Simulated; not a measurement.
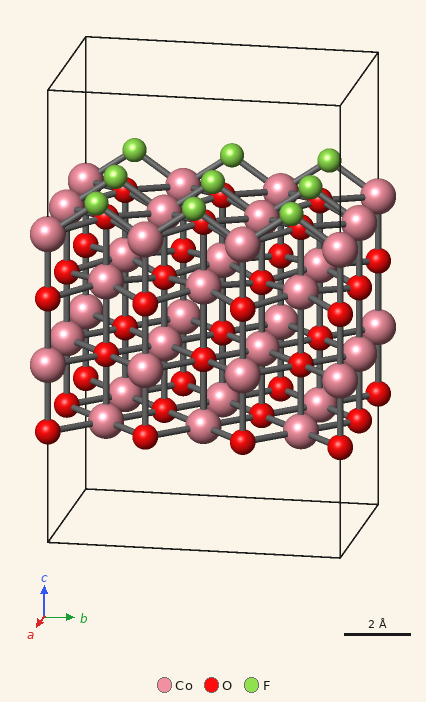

**Figure 1.** The structure as given in the input (ball-and-stick view of the 2 × 3 repeat of the cell, with the vacuum cut short, seen slightly off an axis). An atom can appear more than once, as a periodic image.

## Co4O4F: geometry relaxation (part 1 of 4)

- system: Co4O4F (slab, 9 atoms in the cell)
- method: DFT PBE, scalar-relativistic, plane waves, PAW, spin-polarised

The structure derives from an entry of the Crystallography Open Database. The input holds or restrains some coordinates. Forces given for the steps count only the free coordinates. It belongs to a series of runs on one base structure; here: F put at a hollow Co-Co site. Figures and captions count atoms from 1; the log counts them from 0 in places.

**Input file**
```yaml
crystal:
  lattice:
    - [3.0160003058, 0.0, 0.0]
    - [0.0, 3.0160003058, 0.0]
    - [0.0, 0.0, 25.3217498647]
  atoms:
    - { symbol: Co, position: [0.5, 0.5, 0.3356798028], spin: 2.66 }
    - { symbol: O, position: [0.0, 0.0, 0.3356798028], spin: 0.32 }
    - { symbol: Co, position: [0.0, 0.0, 0.4188987732], spin: 2.8 }
    - { symbol: O, position: [0.5, 0.5, 0.4188987732], spin: 0.39 }
    - { symbol: Co, position: [0.5, 0.5, 0.5096396808], spin: 2.71 }
    - { symbol: O, position: [0.0, 0.0, 0.5016353637], spin: 0.39 }
    - { symbol: Co, position: [0.0, 0.0, 0.5820084598], spin: 2.65 }
    - { symbol: O, position: [0.5, 0.5, 0.5902525639], spin: 0.35 }
    - { symbol: F, position: [0.0, 0.5, 0.6234256268], spin: 1.0 }
basis:
  ecutwfc: 420
kpoints:
  mp_grid: { grid: [10, 10, 1] }
hamiltonian:
  xc: pbe
scf:
  occupations: { method: gaussian, width: 0.1 }
output:
  forces: true
  eigenvalues: true
  populations: true
  write_density: true
  write_potential: true
  elf: true
  volumetric_format: npy
magnetization:
  spin_polarized: true
relax:
  adjacent_minimum: "off"
  f_tol: 0.03
  max_steps: 70
  constraints: [{ sites: [0, 1, 2, 3] }]
efield:
  axis: 3
  dipole_correction: true
  ramp_width: 0.04
```

Run as:
```bash
dft run input.yaml --threads 2 --pin off --max-ram 5120MiB --backend cpu --events-out ev --progress --plain --runs-dir out
```

**Log**
```
Engine: dft, aarch64-unknown-linux-gnu
Pseudopotentials: kind: paw
Pseudopotential: Co, paw, valence charge 17, recommended cutoff 420 eV (normal), Co.paw
Pseudopotential: O, paw, valence charge 6, recommended cutoff 420 eV (normal), O.paw
Pseudopotential: F, paw, valence charge 7, recommended cutoff 420 eV (normal), F.paw
Functional definition: PBE
  parameter kappa = 0.804
  parameter beta = 0.06672455060314922
  exchange = pbe_x(kappa = kappa, mu = beta*pi^2/3)
  correlation = pbe_c(beta = beta)
Crystal: 9 atoms, lattice volume = 230.333 Å³
Basis set: ecut = 420 eV, 4421 PW (Γ), exchange–correlation on 48×48×360 points (8 copies of the dense FFT grid, shifted against one another)
Bands: 68, of which v1, the nominal top of the filled ones, is band 50 counted from 1 (49 counted from 0)
Symmetry: 4 space group operations
k-points: 36 of 100
Non-local potential: Co, projectors of the file, l = 0: 3, l = 1: 2, l = 2: 3, l = 3: 1
Non-local potential: O, projectors of the file, l = 0: 2, l = 1: 2, l = 2: 1
Non-local potential: F, projectors of the file, l = 0: 2, l = 1: 2, l = 2: 1
PAW form: soft (Blöchl's): semilocal exchange-correlation on the pseudo side does not see the compensation charge
PAW one-centre angular grid: Co, 590 points (default); XC on 64 Gauss nodes
PAW one-centre angular grid: O, 110 points (default); XC on 64 Gauss nodes
PAW one-centre angular grid: F, 110 points (default); XC on 64 Gauss nodes
Initial density: superposition of atomic densities (neutral atoms: chi_scale 0, normalization atom)
Starting moments: Σ|m| = 13.27 μB on 9 of 9 sites
Initial wavefunctions: pseudopotential atomic-orbital guess
Functional: x = pbe(κ = 0.804, μ = 0.2195149727645171), c = pbe(β = 0.06672455060314922)
SCF iter   1: F=—  HF=-23558.691402 eV  |F-HF|=—  |Δ(HF+E_count)|=         —  Δρ=3.53e-2 (↑3.12e-2 ↓3.53e-2)  dr2=4.50e0  dr2_m=1.24e0  M=12.537 μB ∫|m|=12.564 μB  β_m=1.00  ethr=3.10e-3  p=0.000 e·Å  D=1.10e-5 V/Å  ΔV_dip=-0.00 eV  dr2_dipole=5.46e-3  V_vac-E_F(+/−)=5.54/5.54 eV  ⟨swp⟩=8.9  Hψ=22749  notcnv=0  defer=60
Mixer restart at iter 1: flushing history
efield: sawtooth ramp at fractional position 0.9596 (placed from the atoms, in the widest stretch of the axis that holds none; the zero of the levels goes with the place), width 0.0400; the density the first Hamiltonian is built on has a dipole p = 0.000 e·Å; the dipole correction subtracts the counter field D = 1.10e-5 V/Å, which shifts the + side's vacuum level by -0.00 eV against the − side's; the planar-averaged density in the ramp window peaks in size at 1.3e-5 e/Å³
preconditioner: auto → LDOS  [metal: Δε(μ)=0.003 eV  Ē_g=11.598 eV  σ=0.100 eV  W_gap=0.02  n_scr=54 (ndim 8)  ℏωp=20.0 eV  f_vac=0.604  D(μ)=14.79/eV (n_scr^D=162)]
spin=Collinear: LDOS preconditioning applied to the charge; magnetization (m = ρ↑ − ρ↓) channel mixes plain (no charge-response kernel on spin).
SCF iter   2: F=—  HF=-23564.392967 eV  |F-HF|=—  |Δ(HF+E_count)|=    5.70e0  Δρ=1.58e-2 (↑1.52e-2 ↓1.58e-2)  dr2=1.98e0  dr2_m=2.17e-2  M=12.410 μB ∫|m|=12.491 μB  β_m=0.38  ethr=3.10e-3  p=-0.008 e·Å  D=-6.43e-3 V/Å  ΔV_dip=0.16 eV  dr2_dipole=5.86e-3  V_vac-E_F(+/−)=5.19/5.03 eV  ⟨swp⟩=2.1  Hψ=8491  notcnv=0  defer=559
density mixer auto → msr1: a metal under ldos (density of states about μ 3.08 of a free-electron gas's, 54 screened modes)
SCF iter   3: F=—  HF=-23568.937589 eV  |F-HF|=—  |Δ(HF+E_count)|=    4.54e0  Δρ=1.45e-2 (↑1.45e-2 ↓8.94e-3)  dr2=4.99e-1  dr2_m=1.76e-1  M=12.159 μB ∫|m|=12.281 μB  β_m=0.69  ethr=2.00e-3  p=-0.028 e·Å  D=-2.18e-2 V/Å  ΔV_dip=0.55 eV  dr2_dipole=1.48e-2  V_vac-E_F(+/−)=5.07/4.51 eV  ⟨swp⟩=2.2  Hψ=7889  notcnv=0  defer=559
SCF iter   4: F=—  HF=-23570.612395 eV  |F-HF|=—  |Δ(HF+E_count)|=    1.67e0  Δρ=4.67e-3 (↑4.46e-3 ↓4.67e-3)  dr2=2.08e-2  dr2_m=3.09e-2  M=11.874 μB ∫|m|=11.974 μB  β_m=0.84  ethr=5.04e-4  p=-0.062 e·Å  D=-4.85e-2 V/Å  ΔV_dip=1.23 eV  dr2_dipole=1.66e-3  V_vac-E_F(+/−)=5.32/4.10 eV  ⟨swp⟩=2.6  Hψ=9473  notcnv=0  defer=554
SCF iter   5: F=—  HF=-23570.696254 eV  |F-HF|=—  |Δ(HF+E_count)|=         —  Δρ=7.22e-3 (↑6.25e-3 ↓7.22e-3)  dr2=3.26e-2  dr2_m=8.22e-2  M=11.448 μB ∫|m|=11.559 μB  β_m=0.84  ethr=2.10e-5  p=-0.072 e·Å  D=-5.64e-2 V/Å  ΔV_dip=1.43 eV  dr2_dipole=1.39e-7  V_vac-E_F(+/−)=5.43/4.00 eV  ⟨swp⟩=3.2  Hψ=10538  notcnv=0  defer=554
SCF iter   6: F=—  HF=-23570.701540 eV  |F-HF|=—  |Δ(HF+E_count)|=   5.29e-3  Δρ=3.75e-3 (↑3.75e-3 ↓3.03e-3)  dr2=1.86e-2  dr2_m=2.20e-2  M=11.312 μB ∫|m|=11.450 μB  β_m=0.92  ethr=2.10e-5  p=-0.076 e·Å  D=-5.99e-2 V/Å  ΔV_dip=1.52 eV  dr2_dipole=4.73e-3  V_vac-E_F(+/−)=5.44/3.92 eV  ⟨swp⟩=2.1  Hψ=9140  notcnv=0  defer=554
SCF iter   7: F=—  HF=-23570.710356 eV  |F-HF|=—  |Δ(HF+E_count)|=   8.82e-3  Δρ=3.14e-3 (↑2.51e-3 ↓3.14e-3)  dr2=1.70e-2  dr2_m=1.04e-2  M=11.165 μB ∫|m|=11.353 μB  β_m=0.96  ethr=1.87e-5  p=-0.076 e·Å  D=-6.00e-2 V/Å  ΔV_dip=1.52 eV  dr2_dipole=7.33e-4  V_vac-E_F(+/−)=5.45/3.93 eV  ⟨swp⟩=2.3  Hψ=9817  notcnv=0  defer=547
SCF iter   8: F=—  HF=-23570.707088 eV  |F-HF|=—  |Δ(HF+E_count)|=   3.27e-3  Δρ=1.44e-3 (↑6.43e-4 ↓1.44e-3)  dr2=5.31e-3  dr2_m=8.08e-4  M=11.106 μB ∫|m|=11.334 μB  β_m=0.98  ethr=1.72e-5  p=-0.074 e·Å  D=-5.83e-2 V/Å  ΔV_dip=1.48 eV  dr2_dipole=5.93e-4  V_vac-E_F(+/−)=5.38/3.91 eV  ⟨swp⟩=2.3  Hψ=9263  notcnv=0  defer=545
SCF iter   9: F=—  HF=-23570.706807 eV  |F-HF|=—  |Δ(HF+E_count)|=   2.81e-4  Δρ=4.72e-4 (↑2.98e-4 ↓4.72e-4)  dr2=5.37e-4  dr2_m=1.10e-4  M=11.096 μB ∫|m|=11.335 μB  β_m=0.98  ethr=5.36e-6  p=-0.073 e·Å  D=-5.70e-2 V/Å  ΔV_dip=1.44 eV  dr2_dipole=6.06e-6  V_vac-E_F(+/−)=5.35/3.90 eV  ⟨swp⟩=2.4  Hψ=8254  notcnv=0  defer=548
SCF iter  10: F=—  HF=-23570.706817 eV  |F-HF|=—  |Δ(HF+E_count)|=   9.41e-6  Δρ=3.41e-4 (↑1.89e-4 ↓3.41e-4)  dr2=2.20e-4  dr2_m=5.89e-5  M=11.092 μB ∫|m|=11.334 μB  β_m=0.99  ethr=5.43e-7  p=-0.072 e·Å  D=-5.65e-2 V/Å  ΔV_dip=1.43 eV  dr2_dipole=3.05e-8  V_vac-E_F(+/−)=5.36/3.93 eV  ⟨swp⟩=3.0  Hψ=9978  notcnv=0  defer=550
SCF iter  11: F=—  HF=-23570.706839 eV  |F-HF|=—  |Δ(HF+E_count)|=   2.21e-5  Δρ=2.40e-4 (↑1.49e-4 ↓2.40e-4)  dr2=5.05e-5  dr2_m=6.04e-5  M=11.086 μB ∫|m|=11.333 μB  β_m=0.99  ethr=2.23e-7  p=-0.072 e·Å  D=-5.66e-2 V/Å  ΔV_dip=1.43 eV  dr2_dipole=6.47e-7  V_vac-E_F(+/−)=5.36/3.92 eV  ⟨swp⟩=2.0  Hψ=7727  notcnv=0  defer=550
SCF iter  12: F=—  HF=-23570.706921 eV  |F-HF|=—  |Δ(HF+E_count)|=   8.19e-5  Δρ=1.82e-4 (↑8.22e-5 ↓1.82e-4)  dr2=2.55e-5  dr2_m=2.50e-5  M=11.077 μB ∫|m|=11.332 μB  β_m=1.00  ethr=5.11e-8  p=-0.072 e·Å  D=-5.66e-2 V/Å  ΔV_dip=1.43 eV  dr2_dipole=2.42e-6  V_vac-E_F(+/−)=5.35/3.92 eV  ⟨swp⟩=2.3  Hψ=8812  notcnv=0  defer=549
SCF iter  13: F=—  HF=-23570.707015 eV  |F-HF|=—  |Δ(HF+E_count)|=   9.46e-5  Δρ=1.51e-4 (↑2.65e-5 ↓1.51e-4)  dr2=1.29e-5  dr2_m=1.28e-5  M=11.066 μB ∫|m|=11.330 μB  β_m=0.97  ethr=2.57e-8  p=-0.072 e·Å  D=-5.64e-2 V/Å  ΔV_dip=1.43 eV  dr2_dipole=8.09e-9  V_vac-E_F(+/−)=5.35/3.92 eV  ⟨swp⟩=2.9  Hψ=9738  notcnv=0  defer=548
SCF iter  14: F=—  HF=-23570.707124 eV  |F-HF|=—  |Δ(HF+E_count)|=   1.09e-4  Δρ=1.25e-4 (↑7.86e-5 ↓1.25e-4)  dr2=2.27e-5  dr2_m=1.03e-5  M=11.056 μB ∫|m|=11.328 μB  β_m=0.30  ethr=1.30e-8  p=-0.072 e·Å  D=-5.63e-2 V/Å  ΔV_dip=1.42 eV  dr2_dipole=8.61e-7  V_vac-E_F(+/−)=5.35/3.92 eV  ⟨swp⟩=3.0  Hψ=10301  notcnv=0  defer=550
SCF iter  15: F=—  HF=-23570.707158 eV  |F-HF|=—  |Δ(HF+E_count)|=   3.34e-5  Δρ=9.59e-5 (↑2.96e-5 ↓9.59e-5)  dr2=3.58e-6  dr2_m=6.59e-6  M=11.049 μB ∫|m|=11.327 μB  β_m=0.94  ethr=1.30e-8  p=-0.072 e·Å  D=-5.63e-2 V/Å  ΔV_dip=1.42 eV  dr2_dipole=6.51e-8  V_vac-E_F(+/−)=5.34/3.92 eV  ⟨swp⟩=2.4  Hψ=8630  notcnv=0  defer=548
SCF iter  16: F=—  HF=-23570.707216 eV  |F-HF|=—  |Δ(HF+E_count)|=   5.80e-5  Δρ=1.30e-4 (↑3.90e-5 ↓1.30e-4)  dr2=5.97e-5  dr2_m=9.17e-6  M=11.033 μB ∫|m|=11.327 μB  β_m=0.98  ethr=3.62e-9  p=-0.071 e·Å  D=-5.61e-2 V/Å  ΔV_dip=1.42 eV  dr2_dipole=8.94e-6  V_vac-E_F(+/−)=5.34/3.92 eV  ⟨swp⟩=3.9  Hψ=12615  notcnv=0  defer=551
SCF iter  17: F=—  HF=-23570.707219 eV  |F-HF|=—  |Δ(HF+E_count)|=   2.75e-6  Δρ=5.64e-5 (↑4.45e-5 ↓5.64e-5)  dr2=4.96e-6  dr2_m=3.61e-6  M=11.035 μB ∫|m|=11.326 μB  β_m=0.99  ethr=3.62e-9  p=-0.071 e·Å  D=-5.61e-2 V/Å  ΔV_dip=1.42 eV  dr2_dipole=4.77e-7  V_vac-E_F(+/−)=5.34/3.92 eV  ⟨swp⟩=2.7  Hψ=9230  notcnv=0  defer=549
SCF iter  18: F=—  HF=-23570.707223 eV  |F-HF|=—  |Δ(HF+E_count)|=   4.89e-6  Δρ=4.85e-5 (↑2.58e-5 ↓4.85e-5)  dr2=2.78e-6  dr2_m=2.15e-6  M=11.033 μB ∫|m|=11.326 μB  β_m=1.00  ethr=3.62e-9  p=-0.071 e·Å  D=-5.61e-2 V/Å  ΔV_dip=1.42 eV  dr2_dipole=4.27e-8  V_vac-E_F(+/−)=5.34/3.92 eV  ⟨swp⟩=2.1  Hψ=8494  notcnv=0  defer=548
SCF iter  19: F=—  HF=-23570.707229 eV  |F-HF|=—  |Δ(HF+E_count)|=   5.09e-6  Δρ=1.05e-4 (↑2.64e-5 ↓1.05e-4)  dr2=6.99e-5  dr2_m=4.10e-6  M=11.030 μB ∫|m|=11.326 μB  β_m=1.00  ethr=2.81e-9  p=-0.071 e·Å  D=-5.61e-2 V/Å  ΔV_dip=1.42 eV  dr2_dipole=1.88e-5  V_vac-E_F(+/−)=5.34/3.92 eV  ⟨swp⟩=2.9  Hψ=9381  notcnv=0  defer=547
SCF iter  20: F=—  HF=-23570.707233 eV  |F-HF|=—  |Δ(HF+E_count)|=   4.20e-6  Δρ=1.04e-4 (↑1.85e-5 ↓1.04e-4)  dr2=3.18e-5  dr2_m=6.13e-6  M=11.027 μB ∫|m|=11.326 μB  β_m=1.00  ethr=2.81e-9  p=-0.071 e·Å  D=-5.60e-2 V/Å  ΔV_dip=1.42 eV  dr2_dipole=4.87e-7  V_vac-E_F(+/−)=5.34/3.92 eV  ⟨swp⟩=3.0  Hψ=9822  notcnv=0  defer=549
SCF iter  21: F=—  HF=-23570.707234 eV  |F-HF|=—  |Δ(HF+E_count)|=   1.02e-6  Δρ=8.86e-5 (↑9.95e-6 ↓8.86e-5)  dr2=2.98e-5  dr2_m=3.81e-6  M=11.028 μB ∫|m|=11.326 μB  β_m=1.00  ethr=2.81e-9  p=-0.071 e·Å  D=-5.60e-2 V/Å  ΔV_dip=1.42 eV  dr2_dipole=2.75e-6  V_vac-E_F(+/−)=5.34/3.92 eV  ⟨swp⟩=22.5  Hψ=47496  notcnv=0
SCF iter  22: F=-23570.707231 eV  HF=-23570.707234 eV  |F-HF|=3.71e-6  |Δ(HF+E_count)|=   4.85e-7  Δρ=3.89e-5 (↑5.18e-6 ↓3.89e-5)  dr2=4.35e-6  dr2_m=7.13e-7  M=11.027 μB ∫|m|=11.326 μB  ethr=2.81e-9  p=-0.071 e·Å  D=-5.60e-2 V/Å  ΔV_dip=1.42 eV  dr2_dipole=3.47e-7  V_vac-E_F(+/−)=5.34/3.92 eV  ⟨swp⟩=13.0  Hψ=41201  notcnv=0
SCF 1 converged in 22 iterations: F = -23570.707231 eV  dr2 = 4.35e-6
  greatest PAW one-centre occupation: 1.004 electrons in one spin orbital (limit 2), on the Co atom at site 6 (counted from 0), in its partial waves of l = 1
relax step   1: F+E_penalty+E_count = -23570.70723056 eV  Δ(F+E_penalty+E_count) = +0.000e0 eV  max|allowed force component| = 9.069e0 eV/Å  Δτ_max = 0.0000 Å  (22 SCF iters, dr2 threshold 2.25e-5 eV, accepted)
Initial density: handed on by an earlier stage of this run
Starting moments: Σ|m| = 13.27 μB on 9 of 9 sites; this step starts from the density that it was given
Initial wavefunctions: those handed on with the density
```

The PBE relaxation behind this (9 atoms in its input) took 25 min on 2 threads of Arm Neoverse V1, with a peak memory of 1.1 GiB. The host was shared, and the program was a development build.
